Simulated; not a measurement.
# LiMnF₄: which moments are parallel?

LiMnF₄ (space group Cmmm, No. 65). Collinear spins, PBE+U. Arrows show the moments; their direction in space is only a way to draw them. Other atoms are drawn small. Thin lines mark a cell that repeats in the calculation.

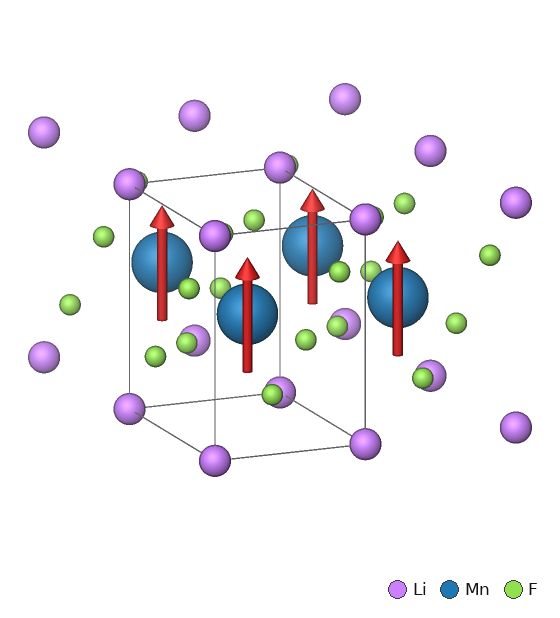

The Mn atoms carry 3.25 μB each, as the program attributes them to the atoms. The cell that ran holds one such atom, so the moments of all Mn atoms are parallel by construction. Whether this order is the lowest in energy takes runs of other orders to tell.

Measured cost: 4.6 s on 4 threads of Intel Xeon Platinum 8559C (Emerald Rapids), shared host (SCF, PBE+U, spin-polarised, LiMnF4, 6 atoms, k-mesh 6×6×8, cutoff 420 eV).
